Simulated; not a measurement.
# Preparing Al2O3 (R-3c) as a host crystal, part 3 of 3

Aim: the runs on the perfect crystal Al2O3 (R-3c) that a defect calculation needs first.

Plane-wave PAW DFT, LDA; relaxation of the host's cell and atoms (the session's first sound run).

So far: The structure; Host cell relaxation; Primitive cell on a dense mesh; Self-consistent run; Defect free supercell relaxed from its symmetric sites.

**6. Defect free supercell relaxed from displaced atoms**

This step: plane-wave PAW DFT, LDA; relaxation of the defect-free supercell from random displacements, a test of the host's stability.

Input file pristine.rattled/input.yaml:

```yaml
crystal:
  lattice:
    - [4.7292417105, 2.7304289746, 8.5945411704]
    - [-4.7292417105, 2.7304289746, 8.5945411704]
    - [0.0, -5.4608579492, 8.5945411704]
  atoms:
    - { symbol: Al, position: [0.323987302, 0.323987302, 0.323987302] }
    - { symbol: Al, position: [0.426012698, 0.426012698, 0.426012698] }
    - { symbol: Al, position: [0.073987302, 0.073987302, 0.073987302] }
    - { symbol: Al, position: [0.176012698, 0.176012698, 0.176012698] }
    - { symbol: O, position: [0.2220706784, 0.0279293216, 0.375] }
    - { symbol: O, position: [0.4720706784, 0.125, 0.2779293216] }
    - { symbol: O, position: [0.0279293216, 0.375, 0.2220706784] }
    - { symbol: O, position: [0.375, 0.2220706784, 0.0279293216] }
    - { symbol: O, position: [0.125, 0.2779293216, 0.4720706784] }
    - { symbol: O, position: [0.2779293216, 0.4720706784, 0.125] }
    - { symbol: Al, position: [0.323987302, 0.323987302, 0.823987302] }
    - { symbol: Al, position: [0.426012698, 0.426012698, 0.926012698] }
    - { symbol: Al, position: [0.073987302, 0.073987302, 0.573987302] }
    - { symbol: Al, position: [0.176012698, 0.176012698, 0.676012698] }
    - { symbol: O, position: [0.2220706784, 0.0279293216, 0.875] }
    - { symbol: O, position: [0.4720706784, 0.125, 0.7779293216] }
    - { symbol: O, position: [0.0279293216, 0.375, 0.7220706784] }
    - { symbol: O, position: [0.375, 0.2220706784, 0.5279293216] }
    - { symbol: O, position: [0.125, 0.2779293216, 0.9720706784] }
    - { symbol: O, position: [0.2779293216, 0.4720706784, 0.625] }
    - { symbol: Al, position: [0.323987302, 0.823987302, 0.323987302] }
    - { symbol: Al, position: [0.426012698, 0.926012698, 0.426012698] }
    - { symbol: Al, position: [0.073987302, 0.573987302, 0.073987302] }
    - { symbol: Al, position: [0.176012698, 0.676012698, 0.176012698] }
    - { symbol: O, position: [0.2220706784, 0.5279293216, 0.375] }
    - { symbol: O, position: [0.4720706784, 0.625, 0.2779293216] }
    - { symbol: O, position: [0.0279293216, 0.875, 0.2220706784] }
    - { symbol: O, position: [0.375, 0.7220706784, 0.0279293216] }
    - { symbol: O, position: [0.125, 0.7779293216, 0.4720706784] }
    - { symbol: O, position: [0.2779293216, 0.9720706784, 0.125] }
    - { symbol: Al, position: [0.323987302, 0.823987302, 0.823987302] }
    - { symbol: Al, position: [0.426012698, 0.926012698, 0.926012698] }
    - { symbol: Al, position: [0.073987302, 0.573987302, 0.573987302] }
    - { symbol: Al, position: [0.176012698, 0.676012698, 0.676012698] }
    - { symbol: O, position: [0.2220706784, 0.5279293216, 0.875] }
    - { symbol: O, position: [0.4720706784, 0.625, 0.7779293216] }
    - { symbol: O, position: [0.0279293216, 0.875, 0.7220706784] }
    - { symbol: O, position: [0.375, 0.7220706784, 0.5279293216] }
    - { symbol: O, position: [0.125, 0.7779293216, 0.9720706784] }
    - { symbol: O, position: [0.2779293216, 0.9720706784, 0.625] }
    - { symbol: Al, position: [0.823987302, 0.323987302, 0.323987302] }
    - { symbol: Al, position: [0.926012698, 0.426012698, 0.426012698] }
    - { symbol: Al, position: [0.573987302, 0.073987302, 0.073987302] }
    - { symbol: Al, position: [0.676012698, 0.176012698, 0.176012698] }
    - { symbol: O, position: [0.7220706784, 0.0279293216, 0.375] }
    - { symbol: O, position: [0.9720706784, 0.125, 0.2779293216] }
    - { symbol: O, position: [0.5279293216, 0.375, 0.2220706784] }
    - { symbol: O, position: [0.875, 0.2220706784, 0.0279293216] }
    - { symbol: O, position: [0.625, 0.2779293216, 0.4720706784] }
    - { symbol: O, position: [0.7779293216, 0.4720706784, 0.125] }
    - { symbol: Al, position: [0.823987302, 0.323987302, 0.823987302] }
    - { symbol: Al, position: [0.926012698, 0.426012698, 0.926012698] }
    - { symbol: Al, position: [0.573987302, 0.073987302, 0.573987302] }
    - { symbol: Al, position: [0.676012698, 0.176012698, 0.676012698] }
    - { symbol: O, position: [0.7220706784, 0.0279293216, 0.875] }
    - { symbol: O, position: [0.9720706784, 0.125, 0.7779293216] }
    - { symbol: O, position: [0.5279293216, 0.375, 0.7220706784] }
    - { symbol: O, position: [0.875, 0.2220706784, 0.5279293216] }
    - { symbol: O, position: [0.625, 0.2779293216, 0.9720706784] }
    - { symbol: O, position: [0.7779293216, 0.4720706784, 0.625] }
    - { symbol: Al, position: [0.823987302, 0.823987302, 0.323987302] }
    - { symbol: Al, position: [0.926012698, 0.926012698, 0.426012698] }
    - { symbol: Al, position: [0.573987302, 0.573987302, 0.073987302] }
    - { symbol: Al, position: [0.676012698, 0.676012698, 0.176012698] }
    - { symbol: O, position: [0.7220706784, 0.5279293216, 0.375] }
    - { symbol: O, position: [0.9720706784, 0.625, 0.2779293216] }
    - { symbol: O, position: [0.5279293216, 0.875, 0.2220706784] }
    - { symbol: O, position: [0.875, 0.7220706784, 0.0279293216] }
    - { symbol: O, position: [0.625, 0.7779293216, 0.4720706784] }
    - { symbol: O, position: [0.7779293216, 0.9720706784, 0.125] }
    - { symbol: Al, position: [0.823987302, 0.823987302, 0.823987302] }
    - { symbol: Al, position: [0.926012698, 0.926012698, 0.926012698] }
    - { symbol: Al, position: [0.573987302, 0.573987302, 0.573987302] }
    - { symbol: Al, position: [0.676012698, 0.676012698, 0.676012698] }
    - { symbol: O, position: [0.7220706784, 0.5279293216, 0.875] }
    - { symbol: O, position: [0.9720706784, 0.625, 0.7779293216] }
    - { symbol: O, position: [0.5279293216, 0.875, 0.7220706784] }
    - { symbol: O, position: [0.875, 0.7220706784, 0.5279293216] }
    - { symbol: O, position: [0.625, 0.7779293216, 0.9720706784] }
    - { symbol: O, position: [0.7779293216, 0.9720706784, 0.625] }
basis:
  ecutwfc: 420
  xc_grid: 2
hamiltonian:
  xc: lda
kpoints:
  mp_grid: { grid: [1, 1, 1] }
scf:
  occupations: { method: fermi_dirac, width: 0.01 }
  max_iter: 80
output:
  forces: true
relax:
  f_tol: 0.01
  max_steps: 120
  random_displacement: { amplitude: 0.08, seed: 57 }
checkpoint:
  write: "../pristine.rattled.run"
  compress: false
  write_wavefunctions: false
  write_every: 100000
```

Run with:

```console
$ dft run input.yaml --threads 4 --pin off --max-ram 7536MiB --backend cpu --events-out ev --progress --plain --runs-dir out
```

Numbers of over 12 decimals in the logs are rounded to 6 here.

Log:

```text
[...]
Crystal: 80 atoms, lattice volume = 665.881 Å³
Basis set: ecut = 420 eV, 12965 PW (Γ), exchange–correlation on 144×144×144 points (8 copies of the dense FFT grid, shifted against one another)
Bands: 272, of which v1, the nominal top of the filled ones, is band 192 counted from 1 (191 counted from 0)
Symmetry: 1 space group operations
k-points: 1
[...]
SCF iter   1: F=—  HF=-43193.998619 eV  |F-HF|=—  |Δ(HF+E_count)|=         —  Δρ=1.67e-2  dr2=1.57e0  ethr=1.77e-3  ⟨swp⟩=8.0  Hψ=1445  notcnv=0  defer=30
[...]
SCF iter   6: F=-43193.494277 eV  HF=-43193.494278 eV  |F-HF|=1.17e-6  |Δ(HF+E_count)|=   5.46e-6  Δρ=2.31e-5  dr2=2.33e-6  ethr=6.51e-10  ⟨swp⟩=3.0  Hψ=818  notcnv=0
SCF 1 converged in 6 iterations: F = -43193.494277 eV  dr2 = 2.33e-6
[...]
relax step   1: F+E_penalty+E_count = -43193.49427684 eV  Δ(F+E_penalty+E_count) = +0.000e0 eV  max|allowed force component| = 2.921e0 eV/Å  Δτ_max = 0.0000 Å  (6 SCF iters, dr2 threshold 2.50e-6 eV, accepted)
[...]
relax step   2: F+E_penalty+E_count = -43196.44463896 eV  Δ(F+E_penalty+E_count) = -2.950e0 eV  max|allowed force component| = 1.786e0 eV/Å  Δτ_max = 0.0636 Å  (6 SCF iters, dr2 threshold 1.00e-4 eV, accepted)
relax step   3: F+E_penalty+E_count = -43198.39764677 eV  Δ(F+E_penalty+E_count) = -1.953e0 eV  max|allowed force component| = 2.670e-2 eV/Å  Δτ_max = 0.0786 Å  (6 SCF iters, dr2 threshold 1.00e-4 eV, accepted)
relax step   4: F+E_penalty+E_count = -43198.39765154 eV  Δ(F+E_penalty+E_count) = -4.771e-6 eV  max|allowed force component| = 2.663e-2 eV/Å  Δτ_max = 0.0000 Å  (4 SCF iters, accepted)
SCF iter   1: F=—  HF=-43198.397871 eV  |F-HF|=—  |Δ(HF+E_count)|=         —  Δρ=2.27e-4  dr2=2.89e-4  ethr=1.31e-6  ⟨swp⟩=4.0  Hψ=520  notcnv=0  defer=76
[...]
SCF iter   5: F=-43198.398321 eV  HF=-43198.398321 eV  |F-HF|=7.25e-9  |Δ(HF+E_count)|=   6.49e-8  Δρ=1.61e-6  dr2=1.29e-8  ethr=2.60e-11  ⟨swp⟩=4.0  Hψ=734  notcnv=0
SCF 5 converged in 5 iterations: F = -43198.398321 eV  dr2 = 1.29e-8
relax step   5: F+E_penalty+E_count = -43198.39832054 eV  Δ(F+E_penalty+E_count) = -6.690e-4 eV  max|allowed force component| = 6.271e-4 eV/Å  Δτ_max = 0.0024 Å  (5 SCF iters, accepted)
SCF converged after 5 iterations
Free energy (F): -43198.398321 eV
[...]
Internal energy: -43198.398321 eV  (E = F + TS)
E sigma→0 (E₀):  -43198.398321 eV
Fermi energy:    10.891551 eV
[...]
--- Forces (eV/Å), atoms counted from 1 ---
  atom   1  Al     0.00002551     0.00030143     0.00010375
  atom   2  Al    -0.00014355     0.00011105     0.00022422
  atom   3  Al     0.00010539     0.00007079     0.00032557
  atom   4  Al    -0.00003269    -0.00010832     0.00014251
  atom   5  O     -0.00003610    -0.00028623    -0.00013286
  atom   6  O      0.00001631    -0.00015717    -0.00026246
  atom   7  O     -0.00036979    -0.00015330    -0.00003546
  atom   8  O     -0.00019434    -0.00020275    -0.00000086
  atom   9  O      0.00030276    -0.00007492    -0.00010838
  atom  10  O      0.00005764     0.00012098     0.00012879
  atom  11  Al    -0.00002389    -0.00008355     0.00009138
  atom  12  Al     0.00002251     0.00003727     0.00027637
  atom  13  Al     0.00026767    -0.00007988    -0.00012538
  atom  14  Al     0.00029952     0.00036712     0.00018077
  atom  15  O     -0.00007193     0.00017458    -0.00040158
  atom  16  O      0.00016139     0.00011495    -0.00005654
  atom  17  O     -0.00003596     0.00004388    -0.00025733
  atom  18  O     -0.00011560    -0.00018791    -0.00026561
  atom  19  O      0.00031316     0.00003331    -0.00000719
  atom  20  O     -0.00003774    -0.00010552    -0.00002634
  atom  21  Al     0.00000032     0.00005333     0.00012979
  atom  22  Al    -0.00008130     0.00018417    -0.00013076
  atom  23  Al    -0.00007011     0.00021852     0.00036873
  atom  24  Al     0.00009558     0.00003337     0.00032327
  atom  25  O      0.00017480    -0.00019820     0.00013072
  atom  26  O     -0.00000215    -0.00013861    -0.00017670
  atom  27  O     -0.00015249    -0.00003626     0.00005337
  atom  28  O     -0.00027708     0.00011202    -0.00026186
  atom  29  O      0.00022208    -0.00001100    -0.00008378
  atom  30  O     -0.00025197    -0.00003188    -0.00036876
  atom  31  Al    -0.00008587    -0.00022971     0.00011859
  atom  32  Al     0.00037577    -0.00002449     0.00024457
  atom  33  Al    -0.00010386    -0.00001632    -0.00002310
  atom  34  Al     0.00006601     0.00014412    -0.00001706
  atom  35  O      0.00010667     0.00013485     0.00026414
  atom  36  O      0.00014427     0.00001024    -0.00000433
  atom  37  O     -0.00008228     0.00005543     0.00015529
  atom  38  O      0.00019713     0.00010960    -0.00001958
  atom  39  O     -0.00004026     0.00010562    -0.00002350
  atom  40  O     -0.00010697    -0.00009837    -0.00029466
[...]
atom  69  O     -0.00011819     0.00013884    -0.00019587
  atom  70  O     -0.00000918    -0.00002405     0.00005208
  atom  71  Al     0.00062713    -0.00014515    -0.00010326
  atom  72  Al     0.00003802    -0.00023074    -0.00008679
  atom  73  Al     0.00026840     0.00012429     0.00010204
  atom  74  Al    -0.00014783    -0.00017802     0.00014901
  atom  75  O      0.00006217     0.00014135    -0.00030889
  atom  76  O     -0.00009555    -0.00010808     0.00005844
  atom  77  O      0.00000466     0.00015316    -0.00003443
  atom  78  O      0.00008559     0.00022036    -0.00003901
  atom  79  O      0.00002201    -0.00003288    -0.00017528
  atom  80  O     -0.00010481    -0.00003151     0.00019451
  max |Σ_I F_I| component: 8.18e-5 eV/Å
--- Relaxed structure (5 steps of the walk, 5 accepted, 0 SCFs on fresh bases) ---
  F+E_penalty+E_count = -43198.39832054 eV   max|allowed force component| = 6.271e-4 eV/Å
  atoms:
    - { symbol: Al, position: [0.323929, 0.324463, 0.324549] }
    - { symbol: Al, position: [0.425988, 0.426516, 0.426599] }
    - { symbol: Al, position: [0.073929, 0.074463, 0.074548] }
    - { symbol: Al, position: [0.175992, 0.176515, 0.176597] }
    - { symbol: O, position: [0.221887, 0.028572, 0.375571] }
    - { symbol: O, position: [0.471884, 0.125492, 0.278650] }
    - { symbol: O, position: [0.028041, 0.375484, 0.222497] }
    - { symbol: O, position: [0.374965, 0.222410, 0.028646] }
    - { symbol: O, position: [0.124955, 0.278572, 0.472500] }
    - { symbol: O, position: [0.278035, 0.472409, 0.125575] }
    - { symbol: Al, position: [0.323931, 0.324465, 0.824543] }
    - { symbol: Al, position: [0.425985, 0.426515, 0.926600] }
    - { symbol: Al, position: [0.073933, 0.074467, 0.574545] }
    - { symbol: Al, position: [0.175983, 0.176518, 0.676606] }
    - { symbol: O, position: [0.221882, 0.028568, 0.875577] }
    - { symbol: O, position: [0.471880, 0.125492, 0.778650] }
    - { symbol: O, position: [0.028038, 0.375491, 0.722499] }
    - { symbol: O, position: [0.374960, 0.222414, 0.528651] }
    - { symbol: O, position: [0.124957, 0.278570, 0.972497] }
    - { symbol: O, position: [0.278038, 0.472415, 0.625570] }
    - { symbol: Al, position: [0.323934, 0.824463, 0.324548] }
    - { symbol: Al, position: [0.425988, 0.926519, 0.426602] }
    - { symbol: Al, position: [0.073930, 0.574458, 0.074547] }
    - { symbol: Al, position: [0.175986, 0.676515, 0.176597] }
    - { symbol: O, position: [0.221881, 0.528570, 0.375571] }
    - { symbol: O, position: [0.471883, 0.625491, 0.278654] }
    - { symbol: O, position: [0.028039, 0.875488, 0.222494] }
    - { symbol: O, position: [0.374960, 0.722411, 0.028654] }
    - { symbol: O, position: [0.124959, 0.778571, 0.472495] }
    - { symbol: O, position: [0.278042, 0.972413, 0.125574] }
    - { symbol: Al, position: [0.323935, 0.824462, 0.824545] }
    - { symbol: Al, position: [0.425983, 0.926520, 0.926602] }
    - { symbol: Al, position: [0.073934, 0.574463, 0.574545] }
    - { symbol: Al, position: [0.175982, 0.676520, 0.676602] }
    - { symbol: O, position: [0.221878, 0.528565, 0.875574] }
    - { symbol: O, position: [0.471880, 0.625490, 0.778653] }
    - { symbol: O, position: [0.028037, 0.875493, 0.722494] }
    - { symbol: O, position: [0.374955, 0.722417, 0.528655] }
    - { symbol: O, position: [0.124962, 0.778565, 0.972494] }
    - { symbol: O, position: [0.278039, 0.972417, 0.625573] }
    - { symbol: Al, position: [0.823938, 0.324456, 0.324548] }
    - { symbol: Al, position: [0.925982, 0.426518, 0.426604] }
    - { symbol: Al, position: [0.573937, 0.074460, 0.074545] }
    - { symbol: Al, position: [0.675984, 0.176520, 0.176600] }
    - { symbol: O, position: [0.721884, 0.028567, 0.375571] }
    - { symbol: O, position: [0.971886, 0.125485, 0.278650] }
    - { symbol: O, position: [0.528037, 0.375493, 0.222496] }
    - { symbol: O, position: [0.874957, 0.222416, 0.028652] }
    - { symbol: O, position: [0.624962, 0.278568, 0.472493] }
    - { symbol: O, position: [0.778035, 0.472415, 0.125577] }
    - { symbol: Al, position: [0.823933, 0.324464, 0.824550] }
    - { symbol: Al, position: [0.925985, 0.426521, 0.926601] }
    - { symbol: Al, position: [0.573934, 0.074460, 0.574545] }
    - { symbol: Al, position: [0.675983, 0.176518, 0.676599] }
    - { symbol: O, position: [0.721883, 0.028569, 0.875571] }
    - { symbol: O, position: [0.971883, 0.125489, 0.778655] }
    - { symbol: O, position: [0.528035, 0.375494, 0.722492] }
    - { symbol: O, position: [0.874959, 0.222411, 0.528652] }
    - { symbol: O, position: [0.624961, 0.278570, 0.972494] }
    - { symbol: O, position: [0.778038, 0.472413, 0.625577] }
    - { symbol: Al, position: [0.823933, 0.824461, 0.324543] }
    - { symbol: Al, position: [0.925988, 0.926514, 0.426598] }
    - { symbol: Al, position: [0.573931, 0.574467, 0.074548] }
    - { symbol: Al, position: [0.675989, 0.676513, 0.176605] }
    - { symbol: O, position: [0.721885, 0.528567, 0.375577] }
    - { symbol: O, position: [0.971883, 0.625489, 0.278648] }
    - { symbol: O, position: [0.528043, 0.875487, 0.222500] }
    - { symbol: O, position: [0.874960, 0.722413, 0.028648] }
    - { symbol: O, position: [0.624960, 0.778567, 0.472500] }
    - { symbol: O, position: [0.778039, 0.972413, 0.125571] }
    - { symbol: Al, position: [0.823927, 0.824469, 0.824546] }
    - { symbol: Al, position: [0.925990, 0.926516, 0.926598] }
    - { symbol: Al, position: [0.573928, 0.574466, 0.574549] }
    - { symbol: Al, position: [0.675989, 0.676515, 0.676601] }
    - { symbol: O, position: [0.721882, 0.528571, 0.875576] }
    - { symbol: O, position: [0.971881, 0.625494, 0.778649] }
    - { symbol: O, position: [0.528037, 0.875489, 0.722498] }
    - { symbol: O, position: [0.874960, 0.722412, 0.528651] }
    - { symbol: O, position: [0.624957, 0.778571, 0.972498] }
    - { symbol: O, position: [0.778036, 0.972412, 0.625571] }
```

It took 5.7 s on 4 threads of AMD EPYC 9R45, shared host; peak memory 0.89 GiB.

Relaxation path:

```tsv
step	energy less that of the first step (eV)	largest force component (eV/Å)
1	0.0000	2.9212
2	-2.9504	1.7863
3	-4.9034	0.0267
4	-4.9034	0.0266
5	-4.9040	0.0006
```

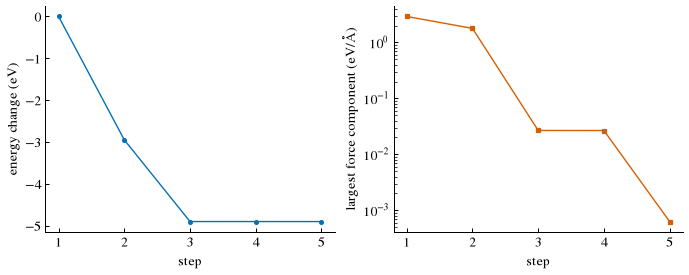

Energy and largest force along the relaxation.

The relaxation ends 61 meV an atom lower than the displaced start, with a largest force component of 6.3e-4 eV/Å.

**7. Summary of results**

```
primitive cell vectors, lengths                                      : 5.091, 5.091, 5.091 Å
supercell relaxed in its symmetry less the displaced and relaxed one : 0.000 eV
energy an atom at the zone centre alone less that on the dense mesh  : 0.006 eV
```

**Reading.** Step 2: The cell shrank by 4.8 % in volume. Step 6: The energy fell by 4.904 eV from the randomly displaced start; the atoms end within 0.005 Å of the sites as typed, once the mean shift is taken out. The displaced cell ends within 0.01 eV of the symmetric one relaxed in its symmetry, so no lower structure shows in this supercell. All at zero temperature.

[Logs are printed without paths, hosts, clocks, repeated set-up lines and the standing remarks that a program may print on its own settings, such as how far it seeks lower states.]

[Hosts, paths, dates, database ids (printed as entryN), source tags and the programs' standing remarks are cut or masked in the printed files.]

[Runs of the host that timed out are not shown.]

[For some hosts the program warned that the k-mesh of the response run may be too coarse for force constants and the static dielectric constant; such warnings are not always shown.]
